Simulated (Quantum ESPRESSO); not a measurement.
**How biaxial strain moves the moments of CaCo2P2**

Wanted: the trend of the moments of CaCo2P2 with biaxial strain.

Main program and level: Quantum ESPRESSO 7.5; PBEsol; plane waves with GBRV 1.5 PBEsol potentials, no spin-orbit coupling.

## 1. The starting structure

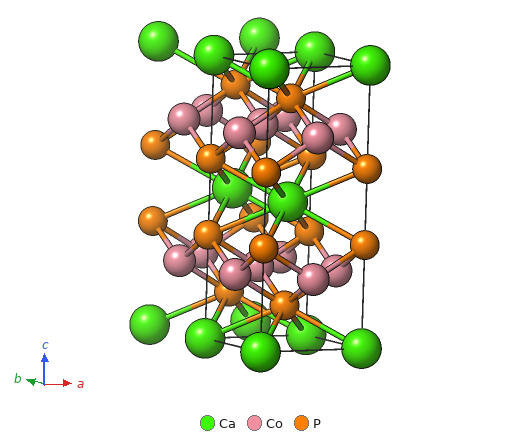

The starting structure, seen slightly off an axis (calcium green, cobalt pink, phosphorus orange). 1×2×1 cells are drawn. This picture shows the conventional cell, with its axes. Some periodic images of atoms are drawn too.

The cell comes from Materials Project 2023-11-01, a database of computed structures, and need not be the stable phase.

## 2. Biaxial 0.94, ferro ++

Lengths in the Cartesian xy plane scale by the factor; z is kept. Atoms keep their fractional places. Seeded atoms are those given a starting moment.

pw.in

```
&CONTROL
  calculation = 'scf'
  prefix = 'pwscf'
  outdir = './tmp'
  pseudo_dir = './pseudo'
  disk_io = 'nowf'
  tprnfor = .true.
  tstress = .true.
/
&SYSTEM
  ibrav = 0
  nat = 5
  ntyp = 3
  ecutwfc = 40
  ecutrho = 280
  nbnd = 39
  occupations = 'smearing'
  smearing = 'fd'
  degauss = 0.00999582
  nspin = 2
  starting_magnetization(1) = 0
  starting_magnetization(2) = 0.1176
  starting_magnetization(3) = 0
/
&ELECTRONS
  conv_thr = 1d-08
  electron_maxstep = 150
  mixing_beta = 0.3
/
ATOMIC_SPECIES
Ca     40.0780 ca_pbesol_v1.uspp.F.UPF
Co     58.9332 co_pbesol_v1.2.uspp.F.UPF
P      30.9738 p_pbesol_v1.5.uspp.F.UPF
CELL_PARAMETERS bohr
  -3.4154826143    3.4154826143    8.9949861890
   3.4154826143   -3.4154826143    8.9949861890
   3.4154826143    3.4154826143   -8.9949861890
ATOMIC_POSITIONS crystal
Ca      0.0000000000    0.0000000000    0.0000000000
Co      0.2500000000    0.7500000000    0.5000000000
Co      0.7500000000    0.2500000000    0.5000000000
P       0.6343299000    0.6343299000    0.0000000000
P       0.3656701000    0.3656701000    0.0000000000
K_POINTS automatic
10 10 10 0 0 0
```

Started as:

```console
$ OMP_NUM_THREADS=1 mpirun -n 8 pw.x -nk 8 -in pw.in > pw.out
```

What it wrote:

```text
Program PWSCF v.7.5 starts

     Message from routine setup:
     using ibrav=0 with symmetry is DISCOURAGED, use correct ibrav instead

     K-points division:     npool     =       8
     Subspace diagonalization in iterative solution of the eigenvalue problem:

     bravais-lattice index     =            0
     lattice parameter (alat)  =      10.2098  a.u.
     unit-cell volume          =     419.7248 (a.u.)^3
     number of atoms/cell      =            5
     number of atomic types    =            3
     number of electrons       =        54.00
     number of Kohn-Sham states=           39
     kinetic-energy cutoff     =      40.0000  Ry
     charge density cutoff     =     280.0000  Ry
     scf convergence threshold =      1.0E-08
     mixing beta               =       0.3000
     number of iterations used =            8  plain     mixing
     Exchange-correlation= SLA  PW   PSX  PSC
                           (   1   4  10   8   0   0   0)

     celldm(1)=  10.209839  celldm(2)=   0.000000  celldm(3)=   0.000000
     celldm(4)=   0.000000  celldm(5)=   0.000000  celldm(6)=   0.000000

     crystal axes: (cart. coord. in units of alat)
               a(1) = (  -0.334529   0.334529   0.881012 )
               a(2) = (   0.334529  -0.334529   0.881012 )
               a(3) = (   0.334529   0.334529  -0.881012 )

     reciprocal axes: (cart. coord. in units 2 pi/alat)
               b(1) = (  0.000000  1.494641  0.567529 )
               b(2) = (  1.494641  0.000000  0.567529 )
               b(3) = (  1.494641  1.494641  0.000000 )

     PseudoPot. # 1 for Ca read from file:
     ca_pbesol_v1.uspp.F.UPF
     Pseudo is Ultrasoft + core correction, Zval = 10.0

     PseudoPot. # 2 for Co read from file:
     co_pbesol_v1.2.uspp.F.UPF
     Pseudo is Ultrasoft + core correction, Zval = 17.0

     PseudoPot. # 3 for P  read from file:
     p_pbesol_v1.5.uspp.F.UPF
     Pseudo is Ultrasoft + core correction, Zval =  5.0

     atomic species   valence    mass     pseudopotential
     Ca               10.00    40.07800     Ca( 1.00)
     Co               17.00    58.93320     Co( 1.00)
     P                 5.00    30.97380     P ( 1.00)

     Starting magnetic structure
     atomic species   magnetization
     Ca              0.000
     Co              0.118
     P               0.000

     16 Sym. Ops., with inversion, found

   Cartesian axes

     site n.     atom                  positions (alat units)
         1        Ca     tau(   1) = (   0.0000000   0.0000000   0.0000000  )
         2        Co     tau(   2) = (   0.3345285   0.0000000   0.4405058  )
         3        Co     tau(   3) = (   0.0000000   0.3345285   0.4405058  )
         4        P      tau(   4) = (   0.0000000  -0.0000000   1.1177039  )
         5        P      tau(   5) = (   0.0000000   0.0000000   0.6443191  )

     number of k points=   102  Fermi-Dirac smearing, width (Ry)=  0.0100

     Number of k-points >= 100: set verbosity='high' to print them.

     Dense  grid:    33243 G-vectors     FFT dimensions: (  60,  60,  60)

     Smooth grid:    14417 G-vectors     FFT dimensions: (  45,  45,  45)

     Check: negative core charge=   -0.000023
     Generating pointlists ...
     new r_m :   0.2182 (alat units)  2.2279 (a.u.) for type    1
     new r_m :   0.1616 (alat units)  1.6498 (a.u.) for type    2
     new r_m :   0.1616 (alat units)  1.6498 (a.u.) for type    3

     Initial potential from superposition of free atoms

     starting charge      51.9945, renormalised to      54.0000
     Starting wfcs are   44 randomized atomic wfcs

     Self-consistent Calculation

     iteration #  1     ecut=    40.00 Ry     beta= 0.30
     Davidson diagonalization with overlap
     ethr =  1.00E-02,  avg # of iterations =  4.9

     total energy              =    -695.35905287 Ry
     estimated scf accuracy    <      20.11060597 Ry

     total magnetization       =     1.82 Bohr mag/cell
     absolute magnetization    =     2.14 Bohr mag/cell

     iteration #  2     ecut=    40.00 Ry     beta= 0.30
     Davidson diagonalization with overlap
     ethr =  1.00E-02,  avg # of iterations =  3.0

     total energy              =    -701.19097373 Ry
     estimated scf accuracy    <      25.06576954 Ry

     total magnetization       =     0.19 Bohr mag/cell
     absolute magnetization    =     0.25 Bohr mag/cell

     [... further iterations left out ...]

     iteration # 18     ecut=    40.00 Ry     beta= 0.30
     Davidson diagonalization with overlap
     ethr =  2.08E-10,  avg # of iterations =  4.1

     total energy              =    -702.66221552 Ry
     estimated scf accuracy    <       0.00000002 Ry

     total magnetization       =     0.01 Bohr mag/cell
     absolute magnetization    =     0.01 Bohr mag/cell

     iteration # 19     ecut=    40.00 Ry     beta= 0.30
     Davidson diagonalization with overlap
     ethr =  3.78E-11,  avg # of iterations =  4.1

     Magnetic moment per site  (integrated on atomic sphere of radius R)
     atom   1 (R=0.218)  charge=  8.4933  magn= -0.0000
     atom   2 (R=0.162)  charge= 14.9303  magn= -0.0002
     atom   3 (R=0.162)  charge= 14.9303  magn= -0.0002
     atom   4 (R=0.162)  charge=  2.3295  magn= -0.0000
     atom   5 (R=0.162)  charge=  2.3295  magn= -0.0000

     End of self-consistent calculation

     Number of k-points >= 100: set verbosity='high' to print the bands.

     the Fermi energy is    15.7185 ev

!    total energy              =    -702.66221619 Ry
     estimated scf accuracy    <          6.4E-09 Ry
     smearing contrib. (-TS)   =      -0.01608062 Ry
     internal energy E=F+TS    =    -702.64613557 Ry

     The total energy is F=E-TS. E is the sum of the following terms:
     one-electron contribution =    -481.20089362 Ry
     hartree contribution      =     271.40166462 Ry
     xc contribution           =     -89.20273461 Ry
     ewald contribution        =    -403.64417197 Ry

     total magnetization       =    -0.00 Bohr mag/cell
     absolute magnetization    =     0.00 Bohr mag/cell

     convergence has been achieved in  19 iterations

     Forces acting on atoms (cartesian axes, Ry/au):

     atom    1 type  1   force =     0.00000000    0.00000000    0.00000000
     atom    2 type  2   force =     0.00000000    0.00000000    0.00000000
     atom    3 type  2   force =     0.00000000    0.00000000    0.00000000
     atom    4 type  3   force =     0.00000000    0.00000000   -0.06797575
     atom    5 type  3   force =     0.00000000    0.00000000    0.06797575

     Total force =     0.096132     Total SCF correction =     0.000056

     Computing stress (Cartesian axis) and pressure

          total   stress  (Ry/bohr**3)                   (kbar)     P=      204.54
   0.00159240   0.00000000   0.00000000          234.25        0.00        0.00
   0.00000000   0.00159240  -0.00000000            0.00      234.25       -0.00
  -0.00000000  -0.00000000   0.00098654           -0.00       -0.00      145.13

=------------------------------------------------------------------------------=
   JOB DONE.
=------------------------------------------------------------------------------=
```

It took 4.5 min on 8 MPI ranks of Arm Neoverse N1, shared host; peak memory 1.1 GiB.

Spin moment in the atom's sphere by atom:

| atom | spin moment in the atom's sphere (μB) |
| --- | --- |
| Ca1 | 0.0000 |
| Co2 | -0.0002 |
| Co3 | -0.0002 |
| P4 | 0.0000 |
| P5 | 0.0000 |

Numbers from this step:

* smearing term TS: 0.2188 eV
* pressure: 20.45 GPa
* net moment: 0 μB
* integrated |m|: 0 μB
* final state: non-magnetic

## 3. Biaxial 0.94, antiferro +-

pw.in, as its differences from that of step 2:

```diff
@@ -12,6 +12,6 @@
   nat = 5
-  ntyp = 3
+  ntyp = 4
   ecutwfc = 40
   ecutrho = 280
-  nbnd = 39
+  nbnd = 37
   occupations = 'smearing'
@@ -22,3 +22,4 @@
   starting_magnetization(2) = 0.1176
-  starting_magnetization(3) = 0
+  starting_magnetization(3) = -0.1176
+  starting_magnetization(4) = 0
 /
@@ -31,3 +32,4 @@
 Ca     40.0780 ca_pbesol_v1.uspp.F.UPF
-Co     58.9332 co_pbesol_v1.2.uspp.F.UPF
+Co1    58.9332 co_pbesol_v1.2.uspp.F.UPF
+Co2    58.9332 co_pbesol_v1.2.uspp.F.UPF
 P      30.9738 p_pbesol_v1.5.uspp.F.UPF
@@ -39,4 +41,4 @@
 Ca      0.0000000000    0.0000000000    0.0000000000
-Co      0.2500000000    0.7500000000    0.5000000000
-Co      0.7500000000    0.2500000000    0.5000000000
+Co1     0.2500000000    0.7500000000    0.5000000000
+Co2     0.7500000000    0.2500000000    0.5000000000
 P       0.6343299000    0.6343299000    0.0000000000
```

What it wrote:

```text
     [... lines left out ...]
Program PWSCF v.7.5 starts
     [... lines left out ...]
     number of atoms/cell      =            5
     [... lines left out ...]
     number of electrons       =        54.00
     number of Kohn-Sham states=           37
     kinetic-energy cutoff     =      40.0000  Ry
     charge density cutoff     =     280.0000  Ry
     scf convergence threshold =      1.0E-08
     [... lines left out ...]
      8 Sym. Ops. (no inversion) found
     [... lines left out ...]
     number of k points=   102  Fermi-Dirac smearing, width (Ry)=  0.0100
     [... lines left out ...]
     iteration # 18     ecut=    40.00 Ry     beta= 0.30
     [... lines left out ...]
     Magnetic moment per site  (integrated on atomic sphere of radius R)
     atom   1 (R=0.218)  charge=  8.4933  magn=  0.0000
     atom   2 (R=0.162)  charge= 14.9302  magn=  0.0004
     atom   3 (R=0.162)  charge= 14.9302  magn=  0.0004
     atom   4 (R=0.162)  charge=  2.3295  magn=  0.0000
     atom   5 (R=0.162)  charge=  2.3295  magn=  0.0000
     [... lines left out ...]
     the Fermi energy is    15.7185 ev
!    total energy              =    -702.66221620 Ry
     estimated scf accuracy    <          1.8E-09 Ry
     smearing contrib. (-TS)   =      -0.01608052 Ry
     [... lines left out ...]
     total magnetization       =     0.00 Bohr mag/cell
     absolute magnetization    =     0.00 Bohr mag/cell
     convergence has been achieved in  18 iterations
     [... lines left out ...]
     Total force =     0.096133     Total SCF correction =     0.000007
     [... lines left out ...]
          total   stress  (Ry/bohr**3)                   (kbar)     P=      203.47
     [... lines left out ...]
```

Elapsed: 3.9 min, on 8 MPI ranks; peak memory 1.2 GiB; 31 min of CPU time.

Spin moment in the atom's sphere by atom:

| atom | spin moment in the atom's sphere (μB) |
| --- | --- |
| Ca1 | 0.0000 |
| Co2 | 0.0004 |
| Co3 | 0.0004 |
| P4 | 0.0000 |
| P5 | 0.0000 |

Read from the output:

* smearing term TS: 0.2188 eV
* pressure: 20.35 GPa
* net moment: 0 μB
* integrated |m|: 0 μB
* final state: non-magnetic

## 4. Biaxial 0.94, no spin polarisation

pw.in

```
&CONTROL
  calculation = 'scf'
  prefix = 'pwscf'
  outdir = './tmp'
  pseudo_dir = './pseudo'
  disk_io = 'nowf'
  tprnfor = .true.
  tstress = .true.
/
&SYSTEM
  ibrav = 0
  nat = 5
  ntyp = 3
  ecutwfc = 40
  ecutrho = 280
  nbnd = 37
  occupations = 'smearing'
  smearing = 'fd'
  degauss = 0.00999582
/
&ELECTRONS
  conv_thr = 1d-08
  electron_maxstep = 150
  mixing_beta = 0.3
/
ATOMIC_SPECIES
Ca     40.0780 ca_pbesol_v1.uspp.F.UPF
Co     58.9332 co_pbesol_v1.2.uspp.F.UPF
P      30.9738 p_pbesol_v1.5.uspp.F.UPF
CELL_PARAMETERS bohr
  -3.4154826143    3.4154826143    8.9949861890
   3.4154826143   -3.4154826143    8.9949861890
   3.4154826143    3.4154826143   -8.9949861890
ATOMIC_POSITIONS crystal
Ca      0.0000000000    0.0000000000    0.0000000000
Co      0.2500000000    0.7500000000    0.5000000000
Co      0.7500000000    0.2500000000    0.5000000000
P       0.6343299000    0.6343299000    0.0000000000
P       0.3656701000    0.3656701000    0.0000000000
K_POINTS automatic
10 10 10 0 0 0
```

What it wrote:

```text
     [... lines left out ...]
Program PWSCF v.7.5 starts
     [... lines left out ...]
     number of atoms/cell      =            5
     [... lines left out ...]
     number of electrons       =        54.00
     number of Kohn-Sham states=           37
     kinetic-energy cutoff     =      40.0000  Ry
     charge density cutoff     =     280.0000  Ry
     scf convergence threshold =      1.0E-08
     [... lines left out ...]
     16 Sym. Ops., with inversion, found
     [... lines left out ...]
     number of k points=   102  Fermi-Dirac smearing, width (Ry)=  0.0100
     [... lines left out ...]
     iteration # 13     ecut=    40.00 Ry     beta= 0.30
     [... lines left out ...]
     the Fermi energy is    15.7185 ev
!    total energy              =    -702.66221992 Ry
     estimated scf accuracy    <          6.4E-09 Ry
     smearing contrib. (-TS)   =      -0.01608057 Ry
     [... lines left out ...]
     convergence has been achieved in  13 iterations
     [... lines left out ...]
     Total force =     0.096134     Total SCF correction =     0.000057
     [... lines left out ...]
          total   stress  (Ry/bohr**3)                   (kbar)     P=      203.14
     [... lines left out ...]
```

It took 97 s on 8 MPI ranks; peak memory 0.77 GiB.

Read from the output:

| Property | Result |
| --- | --- |
| smearing term TS | 0.2188 eV |
| pressure | 20.31 GPa |
| final state | non-magnetic (no spin polarisation) |

## 5. Biaxial 1.06, ferro ++

pw.in, as its differences from that of step 4:

```diff
@@ -15,3 +15,3 @@
   ecutrho = 280
-  nbnd = 37
+  nbnd = 39
   occupations = 'smearing'
@@ -19,2 +19,6 @@
   degauss = 0.00999582
+  nspin = 2
+  starting_magnetization(1) = 0
+  starting_magnetization(2) = 0.1176
+  starting_magnetization(3) = 0
 /
@@ -30,5 +34,5 @@
 CELL_PARAMETERS bohr
-  -3.4154826143    3.4154826143    8.9949861890
-   3.4154826143   -3.4154826143    8.9949861890
-   3.4154826143    3.4154826143   -8.9949861890
+  -3.8515016714    3.8515016714    8.9949861890
+   3.8515016714   -3.8515016714    8.9949861890
+   3.8515016714    3.8515016714   -8.9949861890
 ATOMIC_POSITIONS crystal
```

What it wrote:

```text
     [... lines left out ...]
Program PWSCF v.7.5 starts
     [... lines left out ...]
     number of atoms/cell      =            5
     [... lines left out ...]
     number of electrons       =        54.00
     number of Kohn-Sham states=           39
     kinetic-energy cutoff     =      40.0000  Ry
     charge density cutoff     =     280.0000  Ry
     scf convergence threshold =      1.0E-08
     [... lines left out ...]
     16 Sym. Ops., with inversion, found
     [... lines left out ...]
     number of k points=   102  Fermi-Dirac smearing, width (Ry)=  0.0100
     [... lines left out ...]
     iteration # 19     ecut=    40.00 Ry     beta= 0.30
     [... lines left out ...]
     Magnetic moment per site  (integrated on atomic sphere of radius R)
     atom   1 (R=0.232)  charge=  8.5494  magn= -0.0018
     atom   2 (R=0.172)  charge= 15.2373  magn=  0.7054
     atom   3 (R=0.172)  charge= 15.2373  magn=  0.7054
     atom   4 (R=0.172)  charge=  2.6914  magn=  0.0007
     atom   5 (R=0.172)  charge=  2.6914  magn=  0.0007
     [... lines left out ...]
     the Fermi energy is    11.6761 ev
!    total energy              =    -702.64392043 Ry
     estimated scf accuracy    <          1.9E-09 Ry
     smearing contrib. (-TS)   =      -0.01468139 Ry
     [... lines left out ...]
     total magnetization       =     1.40 Bohr mag/cell
     absolute magnetization    =     1.56 Bohr mag/cell
     convergence has been achieved in  19 iterations
     [... lines left out ...]
     Total force =     0.029756     Total SCF correction =     0.000016
     [... lines left out ...]
          total   stress  (Ry/bohr**3)                   (kbar)     P=     -156.31
     [... lines left out ...]
```

The job ended after 4.5 min (8 MPI ranks; peak memory 1.2 GiB).

This step gave:

* smearing term TS: 0.1998 eV
* pressure: -15.63 GPa
* net moment: 1.4 μB
* integrated |m|: 1.559 μB
* final state: ferromagnetic
* largest moment: 0.7054 μB

## 6. All points

The runs not shown differ from these in the moved quantity alone.

Weakly magnetic means a largest site moment between 0.06 and 0.15 μB, which need not be converged. States, by row:

| biaxial | ferro ++ | antiferro +- | no spin polarisation |
| --- | --- | --- | --- |
| 0.94 | non-magnetic | non-magnetic | non-magnetic |
| 0.96 | weakly magnetic | non-magnetic | non-magnetic |
| 0.98 | ferromagnetic | non-magnetic | non-magnetic |
| 1 | ferromagnetic | non-magnetic | non-magnetic |
| 1.02 | ferromagnetic | non-magnetic | non-magnetic |
| 1.04 | ferromagnetic | non-magnetic | non-magnetic |
| 1.06 | ferromagnetic | non-magnetic | non-magnetic |

The largest site moment by biaxial:

| biaxial (factor) | ferro ++ (μB) | antiferro +- (μB) |
| --- | --- | --- |
| 0.9400 | 1.5e-4 | 4.4e-4 |
| 0.9600 | 0.123 | 4.8e-4 |
| 0.9800 | 0.323 | 4.2e-4 |
| 1.0000 | 0.440 | 4.1e-4 |
| 1.0200 | 0.535 | 8.9e-4 |
| 1.0400 | 0.622 | 5.3e-4 |
| 1.0600 | 0.705 | 3.5e-4 |

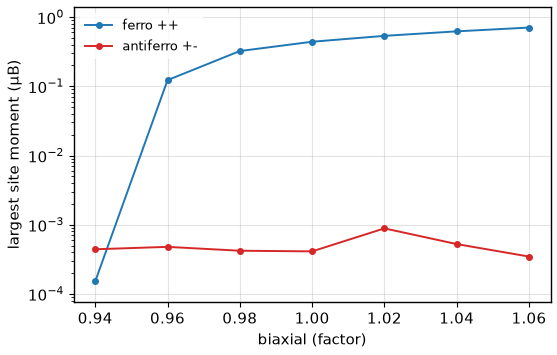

Largest site moment against biaxial.

Energy less that of the parallel start against biaxial; values in meV a seeded atom:

| biaxial (factor) | antiferro +- | no spin polarisation |
| --- | --- | --- |
| 0.9400 | 0 | -0.0253 |
| 0.9600 | 0.0329 | 0.00733 |
| 0.9800 | 1.50 | 1.47 |
| 1.0000 | 4.58 | 4.55 |
| 1.0200 | 8.79 | 8.77 |
| 1.0400 | 14.0 | 13.9 |
| 1.0600 | 20.0 | 20.0 |

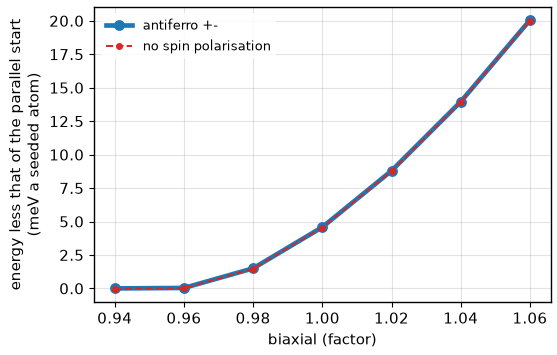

Energy less that of the parallel start against biaxial.

The energy over the lowest by biaxial; values in meV an atom:

| biaxial (factor) | ferro ++ | antiferro +- | no spin polarisation |
| --- | --- | --- | --- |
| 0.9400 | 84.7 | 84.7 | 84.7 |
| 0.9600 | 26.0 | 26.0 | 26.0 |
| 0.9800 | 0 | 0.599 | 0.589 |
| 1.0000 | 1.77 | 3.60 | 3.59 |
| 1.0200 | 27.2 | 30.7 | 30.7 |
| 1.0400 | 72.5 | 78.1 | 78.1 |
| 1.0600 | 134 | 143 | 142 |

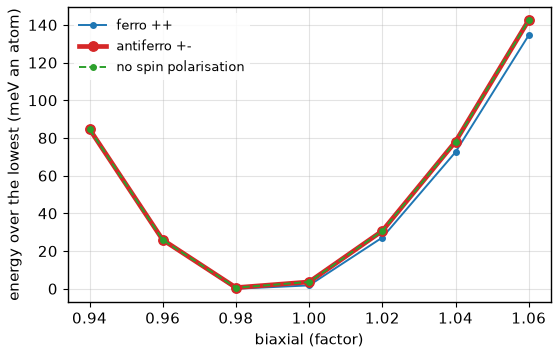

Energy over the lowest, plotted against biaxial.

## 7. Outcome

```json
{
  "moment, parallel start": "1.5e-4 to 0.705 μB",
  "states met from these starts": "ferromagnetic, non-magnetic and weakly magnetic"
}
```

In words: The parallel start holds a moment of 0.15 μB or more only at 0.98, 1, 1.02, 1.04 and 1.06. Some or all runs of the second start lost their moments or typed signs, and their energies are those of the state reached. The largest moment of the start antiferro +- lies between 3.5e-4 and 8.9e-4 μB. Energies are free energies at an electronic temperature of 1580 K, which lowers moments and differences where the moments are itinerant.

[Logs and program files are shortened in this print: banners, set-up blocks, solver, clock and traceback lines can be left out without a mark of their own.]

[Logs are printed without paths, hosts, clocks, repeated set-up lines and the standing remarks that a program may print on its own settings, such as how far it seeks lower states.]

[Hosts, paths, dates, database ids (printed as entryN), source tags and the programs' standing remarks are cut or masked in the printed files.]

[Where a cell is said to come from a database of computed structures, the database is the Materials Project.]
